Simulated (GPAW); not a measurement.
# Dielectric function and optical constants of V, part 2 of 2

Aim: the dielectric function of V, and the optical constants that follow from it.

GPAW 26.7.0; DFT, PBE, plane-wave PAW (GPAW data sets), scalar-relativistic, RPA, optical limit.

So far. Step 2 (Ground state): There are states at the Fermi level within the smearing, so the occupations stay smeared and the carriers get a Drude term.

## Step 4: Dielectric function, RPA

Local fields let the induced charge screen the field inside the cell, which as a rule lowers ε, most along directions where the density is uneven.

This step: DFT, PBE, plane-wave PAW (GPAW data sets), scalar-relativistic, RPA, optical limit (GPAW 26.7.0).

Contents of df.py:

```python
from gpaw.response.df import DielectricFunction

df = DielectricFunction('full.gpw', frequencies={'type': 'nonlinear', 'domega0': 0.03, 'omega2': 8},
                        ecut=50,
                        eta=0.15,
                        nbands=21,
                        rate=0.05,
                        txt='df.txt')
for direction in ['x']:
    df.get_dielectric_function(xc='RPA', direction=direction, filename=f'df_{direction}.csv')
```

On the command line:

```bash
OMP_NUM_THREADS=1 python df.py
```

Output:

```text
Using integrator: PointIntegrator
NonLinearFrequencyDescriptor(from 0.000 to 113.258 eV, 551 points)
Nonperiodic BCs:  [False False False]
Using integrator: PointIntegrator
NonLinearFrequencyDescriptor(from 0.000 to 113.258 eV, 551 points)
Nonperiodic BCs:  [False False False]
Using integrator: PointIntegrator

Calculating chi0 body with:
    Ground state adapter containing:
    Number of spins: 1
    Number of kpoints: 8000
    Number of irreducible kpoints: 256
    Number of completely occupied states: 5
    Number of partially occupied states: 8

    Linear response parametrization:
    q_c: [0.0, 0.0, 0.0]
    Number of frequency points: 551
    Planewave cutoff: 50.0
    Number of bands: 21
    Number of planewaves: 13
    Broadening (eta): 0.15

Integrating chi0 body.

Symmetries of q_c:
    Direct symmetries (Uq -> q): 48
    Indirect symmetries (TUq -> q): 0
In total 48 allowed symmetries.

256 groups of equivalent kpoints. 96.8% reduction.

Integral kind: spectral function

Calculating chi0 optical extensions with:
    Ground state adapter containing:
    Number of spins: 1
    Number of kpoints: 8000
    Number of irreducible kpoints: 256
    Number of completely occupied states: 5
    Number of partially occupied states: 8

    Linear response parametrization:
    Number of frequency points: 551
    Planewave cutoff: 50.0
    Number of bands: 21
    Number of planewaves: 13
    Broadening (eta): 0.15
Integrating chi0 head and wings.

Symmetries of q_c:
    Direct symmetries (Uq -> q): 48
    Indirect symmetries (TUq -> q): 0
In total 48 allowed symmetries.

256 groups of equivalent kpoints. 96.8% reduction.

Integral kind: spectral function wings

Calculating drude chi0 with:
    Number of frequency points:551
    Plasma frequency decay rate: 0.05 eV

    Ground state adapter containing:
    Number of spins: 1
    Number of kpoints: 8000
    Number of irreducible kpoints: 256
    Number of completely occupied states: 5
    Number of partially occupied states: 8

Symmetries of q_c:
    Direct symmetries (Uq -> q): 48
    Indirect symmetries (TUq -> q): 0
In total 48 allowed symmetries.

256 groups of equivalent kpoints. 96.8% reduction.

Integral kind: intraband
Plasma frequency:
[[6.73-0.j 0.  +0.j 0.  +0.j]
 [0.  +0.j 6.73-0.j 0.  -0.j]
 [0.  +0.j 0.  -0.j 6.73-0.j]]
```

Run time: 8.2 s. Hardware: 1 thread of Arm Neoverse V2, shared host; peak memory 0.19 GiB.

Read-outs, printed or worked out from the files:

* centre of weight of the strongest loss peak in the window: 9.600 eV

Some rows of df_x.csv (energy; Re and Im without local fields; Re and Im with them):

```text
0.000000, 18171.121947, -0.000000, 18171.111202, -0.000000
0.460735, -184.576766, 51.171813, -184.587596, 51.173464
0.943989, -29.237267, 13.246156, -29.249757, 13.250107
1.451455, 0.512298, 12.609506, 0.499496, 12.611289
1.984998, 4.439574, 18.284987, 4.428640, 18.286506
2.546682, 7.041962, 20.203858, 7.041783, 20.209896
3.138794, 0.037215, 27.413230, 0.047882, 27.457124
3.763875, -10.580846, 18.380591, -10.618834, 18.405250
4.424758, -10.069520, 8.317361, -10.104677, 8.332326
5.124608, -5.955528, 4.593259, -5.997128, 4.602971
5.866977, -2.757167, 3.295157, -2.798738, 3.295775
6.655862, -4.015334, 5.148619, -4.043792, 5.133976
7.495775, -3.334238, 2.370563, -3.352993, 2.364462
8.391833, -2.024313, 1.235130, -2.040683, 1.231988
9.349861, -0.659737, 0.682390, -0.668949, 0.684067
10.376517, 0.110196, 1.465207, 0.105266, 1.481017
11.479449, 0.298171, 1.568720, 0.290068, 1.595119
12.667487, -0.162459, 1.889011, -0.180925, 1.943534
13.950874, -0.423814, 1.451120, -0.483528, 1.508749
```

Sum at mesh points, not converged in k. Im ε, E ∥ x against photon energy; read off at these points:

```csv
photon energy (eV),"Im ε, E ∥ x"
1.0,12.6
2.0,18.2
3.0,26.6
3.1,27.4
4.0,13.7
5.0,4.96
6.0,3.60
6.4,5.99
7.0,3.33
8.0,1.70
9.0,0.857
10.0,1.66
11.0,1.56
12.0,2.18
13.0,1.73
```

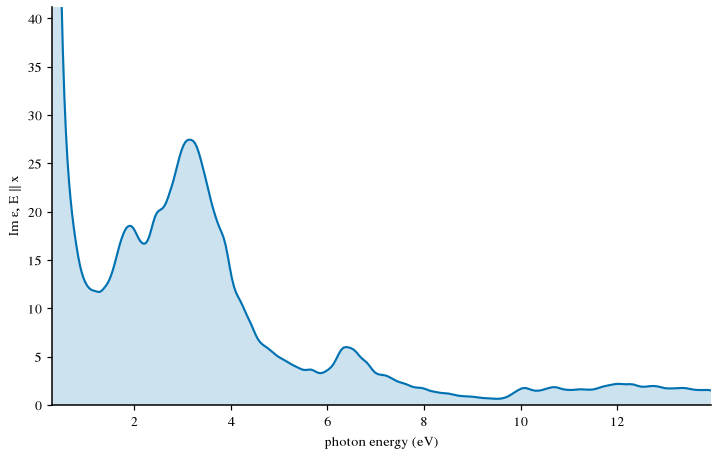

Im ε, E ∥ x against photon energy. Below 1 eV the curve runs off the scale.

Values under 1 per cm are given as 1; sum at mesh points, not converged in k. The absorption coefficient, E ∥ x by photon energy:

```csv
photon energy (eV),"absorption coefficient, E ∥ x (1/cm)"
1.01,5.1e5
1.99,5.4e5
3.02,1.1e6
3.98,1.6e6
4.98,1.4e6
6.02,1.1e6
6.99,1.5e6
8.03,1.4e6
9.02,1.1e6
10.03,8.7e5
11.03,9.7e5
12.02,1.2e6
13.00,1.4e6
```

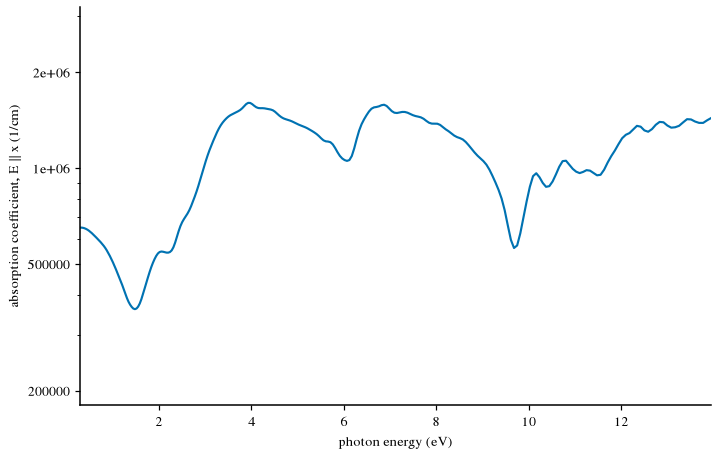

Absorption coefficient, E ∥ x, plotted against photon energy.

Sum at mesh points, not converged in k. Table of reflectivity at normal incidence, E ∥ x by photon energy; read off at these points:

```csv
photon energy (eV),"reflectivity at normal incidence, E ∥ x (%)"
0.50,96.0
1.00,83.5
1.50,44.2
2.00,48.7
2.50,49.4
3.00,56.1
3.50,63.9
4.00,69.7
4.50,70.9
5.00,66.9
5.50,60.6
6.00,42.8
6.50,49.2
7.00,60.5
7.50,61.3
8.00,61.1
8.15,62.6
8.50,59.8
9.00,54.2
9.50,33.7
10.00,14.7
10.50,15.7
10.81,20.6
11.00,18.2
11.50,14.4
12.00,19.1
12.50,22.9
13.00,24.6
13.50,25.9
```

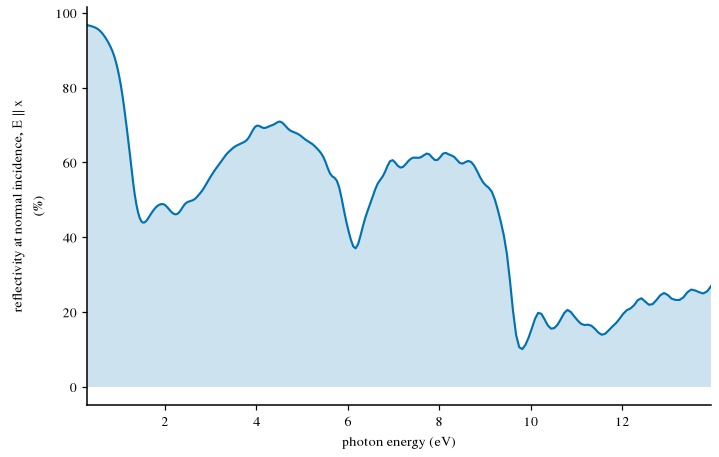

Reflectivity at normal incidence, E ∥ x, plotted against photon energy.

The loss function −Im 1/ε at q → 0, E ∥ x has structure finer than the step of the table below, so its rows give means over 1 eV, whole bins alone (the curve runs from 0.305 to 14.0 eV). Peaks (eV: height): 9.6: 1.45.

Sum at mesh points, not converged in k. Loss function −Im 1/ε at q → 0, E ∥ x against energy loss; means over each step:

```csv
energy loss (eV),"loss function −Im 1/ε at q → 0, E ∥ x"
1,0.0311
2,0.0530
3,0.0387
4,0.0428
5,0.0759
6,0.165
7,0.127
8,0.176
9,0.471
10,0.814
11,0.601
12,0.488
13,0.537
```

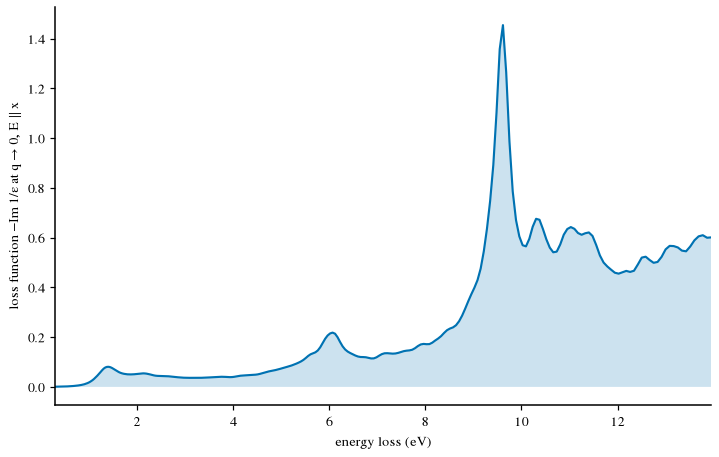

Loss function −Im 1/ε at q → 0, E ∥ x against energy loss.

Sum at mesh points, not converged in k. Table of Im ε, E ∥ x by photon energy; read off at these points:

```csv
photon energy (eV),without local fields,with local fields
0.50,41.4,41.4
1.00,12.6,12.6
1.50,13.1,13.1
2.00,18.2,18.2
2.50,20.0,20.0
3.00,26.6,26.6
3.14,27.4,27.5
3.50,23.0,23.0
4.00,13.7,13.7
4.50,7.44,7.45
5.00,4.95,4.96
5.50,3.65,3.65
6.00,3.60,3.60
6.39,6.01,6.00
6.50,5.87,5.86
7.00,3.34,3.33
7.50,2.36,2.36
8.00,1.71,1.70
8.50,1.19,1.18
9.00,0.855,0.857
9.50,0.641,0.643
10.00,1.64,1.66
10.50,1.61,1.63
11.00,1.54,1.56
11.50,1.59,1.61
12.00,2.13,2.18
12.50,1.85,1.90
13.00,1.67,1.73
13.50,1.60,1.66
```

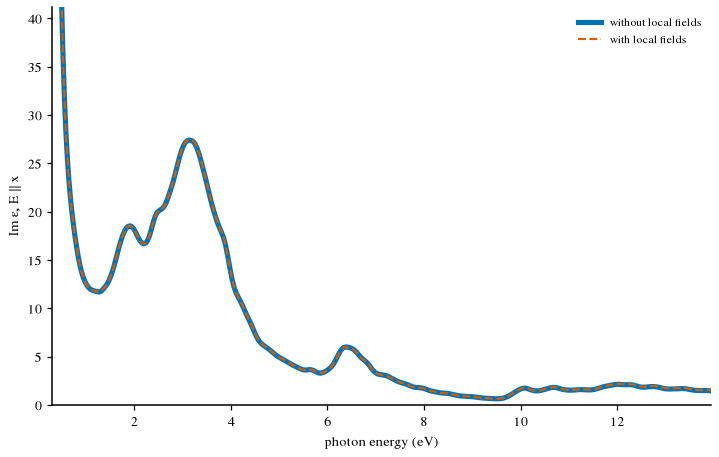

Im ε, E ∥ x against photon energy. Below 1 eV the curve runs off the scale.

From ε follow the optical constants at some laser and lamp lines:

```csv
wavelength (nm),n,k,R (%),1/α
1550,1.18,7.070,91.4,17 nm
800,2.96,2.332,43.9,27 nm
633,3.43,2.684,48.9,19 nm
532,3.67,2.413,46.9,18 nm
450,3.91,2.849,51.5,13 nm
248,0.91,2.716,66.9,7.3 nm
193,1.38,2.161,46.6,7.1 nm
```

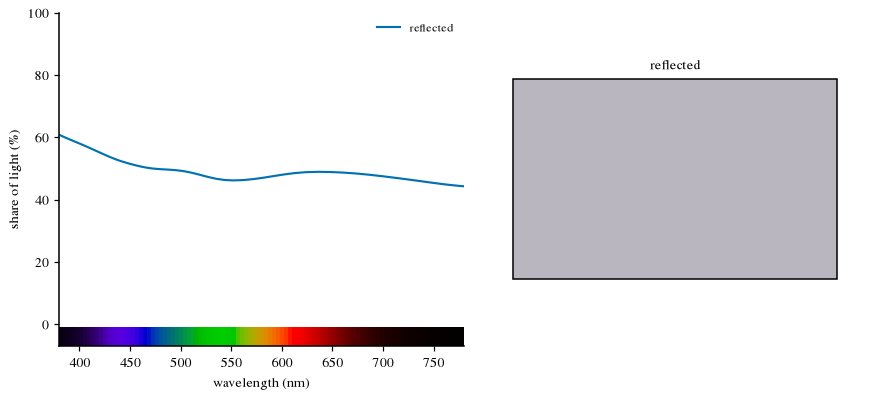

Light reflected across the visible range, with the colour that it makes of daylight (sRGB).

A polished face would reflect 47 % of daylight and look light grey (CIE x = 0.308, y = 0.317 under D65).

## Step 5: Summary of results

```yaml
centre_of_weight_of_the_strongest_loss_peak_in_the_window_first_axis: 9.60 eV
```

In words: At this level (PBE, RPA) V is a metal. The mesh is too coarse to trust the carriers' weight, the reflectivity or the colour to better than tens of per cent. A polished face would reflect 47 % of daylight and look light grey (CIE x = 0.308, y = 0.317 under D65). The carriers' damping of 0.05 eV is typed, not computed; it shapes the response at the lowest energies. The run has no spin polarisation; magnetic order or correlation, untested here, could change the spectrum. In this version of GPAW the matrix elements of the optical limit are incomplete, which can lower ε − 1 by up to a tenth where first-row anions or d states rule, and shift it by more in d metals. GPAW's carrier term has the form −ωp²/(ω + i·rate)², which damps like twice the rate and fails at low energy, so the curves leave the lowest energies out. The sum runs over mesh points 0.15 Å⁻¹ apart with no interpolation, so peaks are partly noise of the mesh, and the Drude plasma energy, a sum over the Fermi surface, isn't converged.

[Machine, clock and banner lines and Python warnings are left out of the logs.]

[Logs are printed without paths, hosts, clocks, repeated set-up lines and the standing remarks that a program may print on its own settings, such as how far it seeks lower states.]

[Hosts, paths, dates, database ids (printed as entryN), source tags and the programs' standing remarks are cut or masked in the printed files.]
